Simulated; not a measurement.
# Charge state +1 of V_O (F centre) in CaO (Fm-3m), part 2 of 2

Wanted: the geometry of V_O (F centre) at charge +1 in CaO (Fm-3m), and the states that it brings. We take a cell of 32 host atoms with 1 O taken out.

Plane-wave PAW DFT, PBE; relaxation and single points of a defect supercell at fixed charge in a uniform background.

So far: Set-up; Geometry, PBE.

## (2) Geometry, PBE (continued)

Level of this step: plane-wave PAW DFT, PBE; relaxation of all atoms of a defect supercell at fixed charge in a uniform background.

Relaxation path:

```csv
step,energy less that of the first step (eV),largest force component (eV/Å)
1,0.0000,1.8972
2,-0.8143,0.7388
3,-0.9589,0.0153
4,-0.9589,0.0152
5,-0.9593,0.0005
```

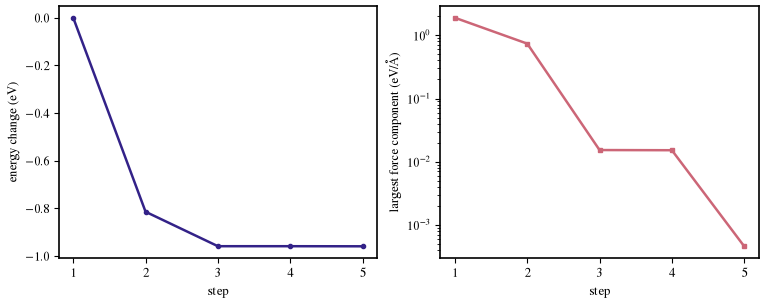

Energy and largest force along the relaxation.

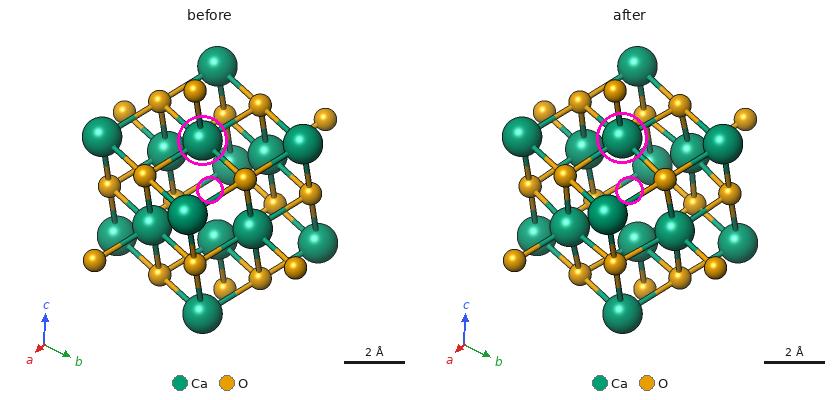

Before and after: the atoms that start within 5 Å of the centre. Ca15, which moves most, is ringed if it is among them. A ring with no atom in it marks the empty centre.

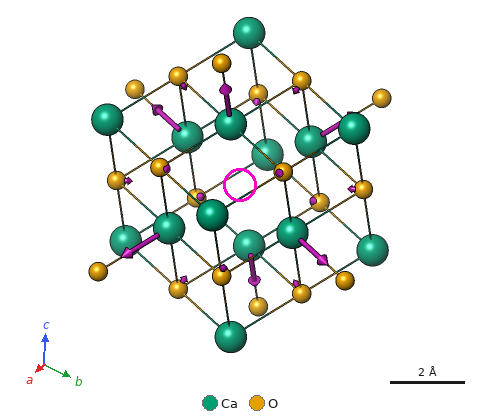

Displacements in the relaxation from the typed sites near the centre, exaggerated, the mean shift taken out; the longest in the cell stands for 0.11 Å. A ring marks the centre wherever it is empty.

The atoms that moved most (Å, from the sites as typed, ahead of the random displacement, the mean shift of all atoms taken out):

```csv
atom,dx,dy,dz,length
Ca15,0.000,0.110,0.000,0.110
Ca16,0.000,0.000,0.110,0.110
Ca7,0.000,-0.110,0.000,0.110
Ca10,-0.110,0.000,0.000,0.110
Ca12,0.110,0.000,0.000,0.110
Ca6,0.000,0.000,-0.110,0.110
O30,0.014,0.000,-0.014,0.020
O20,0.000,-0.014,-0.014,0.020
```

Final coordinates:

```xyz
31
Lattice="-4.8307 4.8307 4.8307 4.8307 -4.8307 4.8307 4.8307 4.8307 -4.8307" Properties=species:S:1:pos:R:3 pbc="T T T"
Ca    0.0073   -0.0067   -0.0087
Ca    4.8380    2.4086   -2.4241
Ca    4.8380   -0.0067   -0.0088
Ca    4.8381   -2.4220    2.4066
Ca    2.4227    4.8240   -2.4241
Ca    2.4227    2.4086   -0.1185
Ca    2.4226   -0.1165    2.4066
Ca    2.4227   -2.4220    4.8220
Ca    0.0074    4.8240   -0.0087
Ca   -0.1024    2.4087    2.4066
Ca    0.0074   -0.0067    4.8219
Ca    4.9478    2.4086    2.4066
Ca   -2.4081    4.8240    2.4066
Ca   -2.4080    2.4086    4.8219
Ca    2.4228    4.9338    2.4066
Ca    2.4227    2.4086    4.9318
O     2.4227    2.4087   -2.4241
O     2.4228    0.0073    0.0053
O     2.4228   -2.4221    2.4066
O     7.2535   -0.0208   -0.0230
O     0.0216    2.4086    0.0054
O     0.0216    0.0073    2.4065
O     4.8240    2.4086    0.0054
O     4.8240    0.0074    2.4065
O    -2.4079    2.4086    2.4066
O     2.4229    4.8099    0.0053
O     2.4228    0.0074    4.8077
O    -0.0066    7.2393   -0.0228
O     0.0215    4.8099    2.4065
O     0.0216    2.4086    4.8078
O    -0.0066   -0.0208    7.2372
```

The largest force component ends at 0.0005 eV/Å, within the tolerance of 0.01 eV/Å. The energy fell by 0.96 eV, counted from the randomly displaced start.

The atoms nearest to the centre after the run:

```csv
atom,distance (Å)
Ca16,2.516
Ca10,2.518
Ca15,2.519
Ca7,2.532
Ca12,2.533
Ca6,2.534
O30,3.384
O20,3.385
O29,3.386
O27,3.394
O28,3.395
O22,3.395
O31,3.396
O21,3.397
O26,3.397
O24,3.406
```

## (3) Single point

This run also reports how far each state near the gap is spread, and the spin density at the nuclei.

The input, qp1_M1.point/input.yaml:

```yaml
crystal:
  checkpoint: "../qp1_M1.relax_smeared.run"
  host: checkpoint
total_charge: 1
basis:
  ecutwfc: 420
  xc_grid: 2
hamiltonian:
  xc: pbe
kpoints:
  mp_grid: { grid: [1, 1, 1] }
magnetization:
  spin_polarized: true
  initial_magnetization: 1
  spin_locking: { lock_magnetization: hard }
scf:
  occupations: { method: fermi_dirac, width: 0.01 }
  max_iter: 80
output:
  forces: true
  eigenvalues: true
  charged_corrections:
    epsilon: 3.79
    static_epsilon: 16.73
    defect_position: [0.5, 0.5, 0.5]
  eigenstates: { localisation: true }
  populations: true
  efg: {}
  band_densities: [{ bands: [v1, v1] }, { bands: [c1, c1] }]
  write_density: true
  write_potential: true
  volumetric_format: npy
  elf: true
checkpoint:
  read: "../qp1_M1.relax_smeared.run"
  write: "../qp1_M1.point.run"
  compress: false
  write_wavefunctions: false
  write_every: 100000
```

Launch:

```
dft run input.yaml --threads 4 --pin off --max-ram 7536MiB --backend cpu --events-out ev --progress --plain --runs-dir out
```

Numbers of over 12 decimals in the logs are rounded to 6 here.

The log of the run:

```text
[...]
Warning: at least one further symmetry operation maps every atom of the structure, as the run holds it, onto an atom to within 2.13e-5 (fractional), and is not used: no operation is sought that the atoms, as the run holds them, miss by more than 2.00e-5, [...]
crystal.checkpoint: the structure is that of <dir>, a `relax` run, at its step 5: its result, under pbe at a charge of 1 e; 31 atoms read, 0 with a starting moment; crystal.structure_sha256 for this input is
[...]
Crystal: 31 atoms, lattice volume = 450.907 Å³
Basis set: ecut = 420 eV, 8781 PW (Γ), exchange–correlation on 120×120×120 points (8 copies of the dense FFT grid, shifted against one another)
Bands: 156, of which v1, the nominal top of the filled ones, is band 125 counted from 1 (124 counted from 0)
Symmetry: 1 space group operations
[...]
k-points: 1
[...]
Stability of the state it starts from, as read at its close in the collinear treatment: not read negative (Ritz values of 1 − χ₀K, real part plus size of imaginary part, from 1.0 to 1.6, by its mixing steps under no symmetry); [...]
Starting moments: Σ|m| = 1 μB on 31 of 31 sites; this step starts from the density that it was given
[...]
SCF iter   1: F=—  HF=-37641.364294 eV  |F-HF|=—  |Δ(HF+E_count)|=         —  Δρ=1.02e-6 (↑1.02e-6 ↓1.01e-6)  dr2=1.39e-8  dr2_m=1.09e-11  M=1.000 μB ∫|m|=1.036 μB  β_m=0.30  ethr=1.76e-11  ⟨swp⟩=5.0  Hψ=782  notcnv=0
[...]
SCF iter   2: F=-37641.364294 eV  HF=-37641.364294 eV  |F-HF|=4.18e-9  |Δ(HF+E_count)|=   1.28e-9  Δρ=5.43e-7 (↑5.42e-7 ↓5.43e-7)  dr2=3.57e-9  dr2_m=5.91e-12  M=1.000 μB ∫|m|=1.036 μB  ethr=5.56e-12  ⟨swp⟩=6.0  Hψ=1375  notcnv=0
SCF 1 converged in 2 iterations: F = -37641.364294 eV  dr2 = 3.57e-9
[...]
SCF converged after 2 iterations
[...]
Magnetization: 1.0000 μB (125.0000 up, 124.0000 down)
Absolute magnetization: 1.0384 μB (∫|ρ↑−ρ↓|, with the PAW one-centre terms)
[...]
Per-site moments (μB) at R_I (Å): [(0.00016066, 0.996301), (0.000884913, 0.996318), (0.00016071, 0.996312), [... 28 left out ...]
Free energy (F): -37641.364294 eV
[...]
Internal energy: -37641.364294 eV  (E = F + TS)
E sigma→0 (E₀):  -37641.364294 eV
Fermi energy:    9.569470 (↑ 9.986613, ↓ 8.825705) eV
[...]
--- Forces (eV/Å), atoms counted from 1 ---
  atom   1  Ca     0.00017590     0.00006214    -0.00014659
  atom   2  Ca     0.00031906     0.00012267    -0.00003847
  [... 3 atoms left out ...]
  atom   6  Ca     0.00010015     0.00001005    -0.00025388
  atom   7  Ca     0.00041707     0.00002124     0.00003084
  [... 2 atoms left out ...]
  atom  10  Ca    -0.00011038    -0.00027930    -0.00017034
  [... 1 atom left out ...]
  atom  12  Ca     0.00008715     0.00022639    -0.00004989
  [... 2 atoms left out ...]
  atom  15  Ca    -0.00005958    -0.00018802    -0.00009271
  atom  16  Ca     0.00025203     0.00002196    -0.00010391
  [... 3 atoms left out ...]
  atom  20  O     -0.00029780    -0.00010538     0.00034017
  [... 6 atoms left out ...]
  atom  27  O     -0.00016601     0.00021996     0.00019817
  [... 1 atom left out ...]
  atom  29  O      0.00006612    -0.00018841     0.00005297
  atom  30  O     -0.00020089    -0.00004765     0.00010155
  [... 1 atom left out ...]
  max |Σ_I F_I| component: 4.71e-5 eV/Å
--- PAW observables at the nuclei: V_zz in 10²¹ V/m², potentials from the cell's mean, atoms counted from 1 ---
  [... 10 lines on atoms farther from the defect left out ...]
  atom   6  Ca V_zz =    +3.654773   η = 0.0003   by run symmetry: allowed
            electrostatic potential = -2216.648411 V   contact ρ = 41254.145664 e/Å³   contact ρ_s (e/Å³): all electrons +0.884566, valence +0.907088
  atom   7  Ca V_zz =    +3.654347   η = 0.0001   by run symmetry: allowed
[...]
atom  10  Ca V_zz =    +3.654029   η = 0.0006   by run symmetry: allowed
[...]
atom  12  Ca V_zz =    +3.655128   η = 0.0001   by run symmetry: allowed
[...]
atom  15  Ca V_zz =    +3.653673   η = 0.0004   by run symmetry: allowed
[...]
atom  16  Ca V_zz =    +3.654267   η = 0.0003   by run symmetry: allowed
[...]
atom  20  O  V_zz =    +0.590076   η = 0.7056   by run symmetry: allowed
[...]
atom  27  O  V_zz =    +0.589908   η = 0.7057   by run symmetry: allowed
[...]
atom  29  O  V_zz =    +0.590063   η = 0.7064   by run symmetry: allowed
[...]
atom  30  O  V_zz =    +0.590007   η = 0.7053   by run symmetry: allowed
[...]
--- Charged-cell corrections in eV (Makov–Payne, q = +1.000 e, ε = 3.790 of the electrons, 16.730 with the ions) ---
[...]
E_corr1          = +0.715572  (monopole, q²α_M/2εL)
  F Makov-Payne    = n/a  (the rows are of the electrons' constant alone; dft place-levels tells what screens the charge)
[...]
--- Band table (eV) ---
[...]
--- Löwdin populations: 31 sites ---
  site symbol       q [e]    m [muB]
     0     Ca      8.3493     0.0019
     1     Ca      8.3465     0.0019
  [... 3 atoms left out ...]
     5     Ca      8.4272     0.1071
     6     Ca      8.4272     0.1071
  [... 2 atoms left out ...]
     9     Ca      8.4272     0.1071
  [... 1 atom left out ...]
    11     Ca      8.4272     0.1071
  [... 2 atoms left out ...]
    14     Ca      8.4272     0.1071
    15     Ca      8.4272     0.1071
  [... 3 atoms left out ...]
    19      O      7.3282     0.0067
  [... 6 atoms left out ...]
    26      O      7.3282     0.0067
  [... 1 atom left out ...]
    28      O      7.3282     0.0067
    29      O      7.3282     0.0067
  [... 1 atom left out ...]
  spilling = 0.020335 (of n_electrons = 249.000000)
--- Band densities, each state counted as filled ---
  window                                       electrons  max residual (eV)  cut levels
  bands: [v1, v1]                    1.000000 + 1.000000             7.2e-5           0
  bands: [c1, c1]                    1.000000 + 1.000000             1.5e-5           2
```

Wall time 2.9 s (4 threads of AMD EPYC 9R45 (Zen 5), shared host); peak memory 0.77 GiB.

From eigenstates.tsv, first k-point; energies on the run's zero. The participation number counts the atoms that a state is spread over, of 31; bands count from 0.

```csv
spin,band,energy (eV),occupation,participation,largest share on,share
down,118,7.134,1.00,10.6,O23,0.12
down,119,7.134,1.00,10.6,O21,0.12
down,120,7.134,1.00,9.4,O22,0.12
down,121,7.432,1.00,11.0,O21,0.13
down,122,7.432,1.00,13.0,O24,0.09
down,123,7.432,1.00,12.9,O18,0.09
down,124,10.208,0.00,10.1,Ca6,0.13
down,125,11.086,0.00,26.2,Ca2,0.05
down,126,11.086,0.00,26.2,Ca5,0.05
down,127,11.086,0.00,26.2,Ca5,0.05
down,128,12.632,0.00,29.9,Ca6,0.04
up,119,7.129,1.00,10.4,O21,0.12
up,120,7.129,1.00,9.4,O22,0.12
up,121,7.426,1.00,10.9,O21,0.13
up,122,7.426,1.00,12.9,O24,0.09
up,123,7.426,1.00,12.9,O18,0.09
up,124,8.931,1.00,8.8,Ca6,0.14
up,125,11.053,0.00,26.2,Ca2,0.05
up,126,11.053,0.00,26.2,Ca5,0.05
up,127,11.053,0.00,26.2,Ca5,0.05
up,128,12.438,0.00,11.3,Ca7,0.14
up,129,12.438,0.00,11.4,Ca10,0.13
```

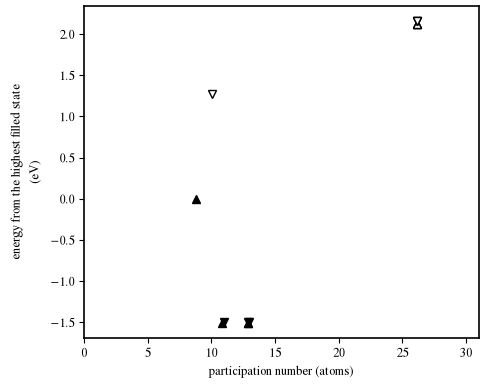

States next to the filling edge at the first k-point: energy against spread. Filled marks are occupied, open marks empty; triangles up and down are the spins.

Under PBE at the zone centre alone, the highest filled state is spin up, spread over 9 of 31 atoms, and the lowest empty one, 1.28 eV above it, is spin down, spread over 10 of 31 atoms.

Valence electrons by atom (Löwdin), nearest atoms first, with the excess over far atoms of the same element, which can also hold differences between inequivalent host sites (the log counts sites from 0):

```csv
atom,distance from the centre (Å),electrons,excess
Ca16,2.52,8.427,0.080
Ca10,2.52,8.427,0.080
Ca15,2.52,8.427,0.080
Ca7,2.53,8.427,0.080
Ca12,2.53,8.427,0.080
Ca6,2.53,8.427,0.080
O30,3.38,7.328,0.005
O20,3.38,7.328,0.005
```

The atoms' spheres hold 0.15 of the 1 μB, none over 0.02 μB.

Contact couplings A = (2/3) μ0 ge μB gN μN ρs / (2S h), for each element's most abundant magnetic isotope:

```csv
atom,isotope,distance from the centre (Å),contact spin density (e/Å³),A (MHz)
Ca6,43Ca,2.53,0.885,-39.5
Ca12,43Ca,2.53,0.885,-39.5
Ca7,43Ca,2.53,0.884,-39.5
Ca10,43Ca,2.52,0.884,-39.5
Ca15,43Ca,2.52,0.884,-39.5
Ca16,43Ca,2.52,0.884,-39.5
O17,17O,4.82,0.174,-15.6
O19,17O,4.82,0.174,-15.6
O25,17O,4.82,0.174,-15.6
O20,17O,3.38,0.102,-9.2
```

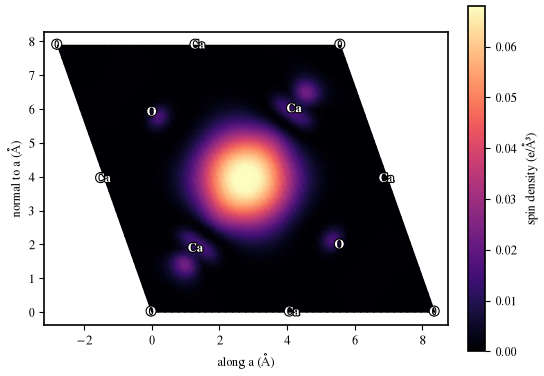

Spin density in the ac plane at fractional y = 0.500, through the centre, with atoms of Ca and O within 0.45 Å of it.

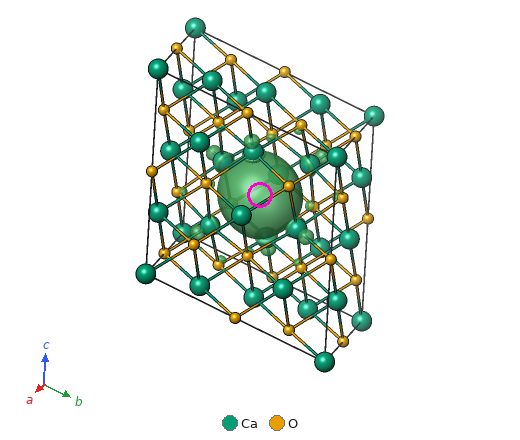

Surface of spin density = 0.012 e/Å³, which holds about 70 % of the integral of its size. A ring marks the centre wherever it is empty.

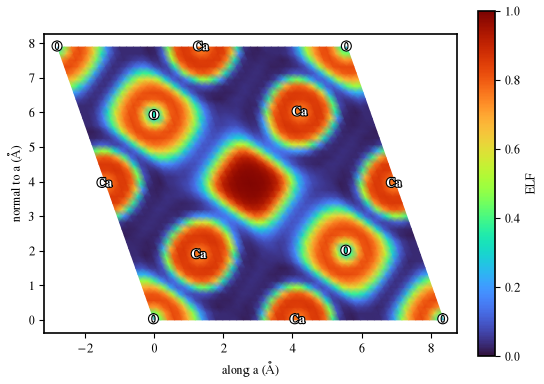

ELF in the ac plane at fractional y = 0.500, through the centre, with atoms of Ca and O within 0.45 Å of it. It is the smooth field of the valence electrons, not physical close to the nuclei.

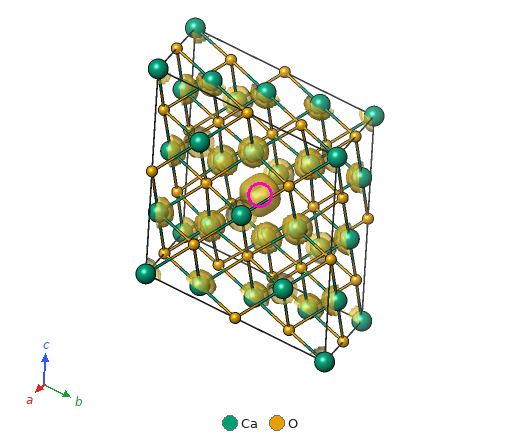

Surface of ELF = 0.85. A ring marks the centre wherever it is empty.

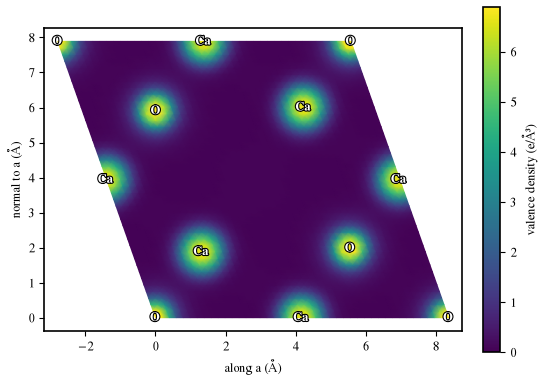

Valence density in the ac plane at fractional y = 0.500, through the centre, with atoms of Ca and O within 0.45 Å of it. It is the smooth field of the valence electrons, not physical close to the nuclei.

From the caveats of place-levels on the PBE run of this state at the zone centre alone, each cut to its opening words:

- charge +1 (1 μB): its only k-point is the zone centre, where a defect's energies can be off by tenths of an eV or more
- charge +1 (1 μB): its alignment with the host at atomic sites is doubtful: the mean over the far sites moves by +0.3105 eV from their farther parts to their nearer, more than [...]

## (4) Results

```yaml
charge: +1
total_moment: 1.00 μB, locked in the input
energy_gained_in_the_first_finished_relaxation_of_this_state_as_set_up: 0.96 eV, from the randomly displaced start
largest_displacement_from_the_ideal_sites: 0.11 Å
atoms_nearest_to_the_centre: Ca 2.52, Ca 2.52, Ca 2.52, Ca 2.53, Ca 2.53, Ca 2.53 Å
highest_filled_state_at_the_first_k_point: spin up, spread over 9 of 31 atoms
lowest_empty_state_at_the_first_k_point: 1.28 eV above it, spin down, spread over 10 of 31 atoms
largest_contact_hyperfine_coupling: -39 MHz (43Ca, Ca6)
```

At charge +1 the cell relaxes by 0.96 eV from its start (a figure that depends in part on that start) in its first finished relaxation; after the last one (PBE) atoms stand up to 0.11 Å from the ideal sites; at the first k-point the highest filled state is spread over 9 of 31 atoms and the lowest empty one lies 1.28 eV above it. place-levels (PBE) holds charge +1 at 1 μB. The energy fell by 0.959 eV from the randomly displaced start; against the sites as typed, Ca15 ends farthest off, by 0.11 Å, once the mean shift is taken out. Against a neutral run at the same places, place-levels reads the difference in charge as narrow (0.97 Å where it is widest against the cell, wide from 1.18 Å); the carrier so read can be that of either run. Keep in mind: sampling at the zone centre alone can move energies of charged and open-shell states by tenths of an eV or more in cells of this size; the images are only 8.4 Å apart; PBE makes the gap too small and tends to spread out bound carriers.

[Logs are printed without paths, hosts, clocks, repeated set-up lines and the standing remarks that a program may print on its own settings, such as how far it seeks lower states.]

[Hosts, paths, dates, database ids (printed as entryN), source tags and the programs' standing remarks are cut or masked in the printed files.]

[A defect's name tells the site on which it was built; relaxed atoms can leave that site.]

[For some hosts the program warned that the k-mesh of the response run may be too coarse for force constants and the static dielectric constant; such warnings are not shown here.]
